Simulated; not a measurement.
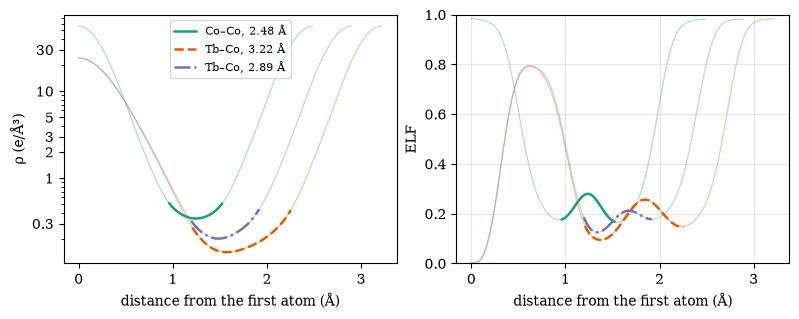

TbCo₅. Valence electron density and ELF along straight lines between neighbouring atoms. Thin, pale parts lie inside the atomic spheres.

Space group P6/mmm; computed pressure about −15 GPa in this cell; the SCF solution may not be the lowest one; no Hubbard U on the f states and no spin–orbit coupling; spin-polarised.

These are results of Kohn-Sham DFT of a periodic cell, PBEsol, built-in PAW, not measurements.

Core electrons are frozen (PAW), and the valence fields are smoothed inside the atomic spheres.

Q: Compare the contacts.

A: Co–Co (2.48 Å): ρ at the midpoint is about 0.34 e/Å³; the ELF is about 0.30 at the midpoint: no shared electron pair shows on this line.
Tb–Co (3.22 Å): the density is about 0.14 e/Å³ at the midpoint; the ELF is about 0.15 at the midpoint; no shared electron pair shows on this line.
Tb–Co (2.89 Å): ρ at the midpoint is about 0.2 e/Å³; the ELF is about 0.15 at the midpoint: no shared electron pair shows on this line.

A run of the PBEsol single point behind this (6 atoms in its input) took 82 s on one thread of Intel Xeon at 2.3 GHz, with a peak memory of 0.67 GiB. Command: `dft run input.yaml --threads 1 --pin off --max-ram 3584MiB --backend cpu --events-out ev --progress --plain --runs-dir out`. The host was shared, and the program was a development build.
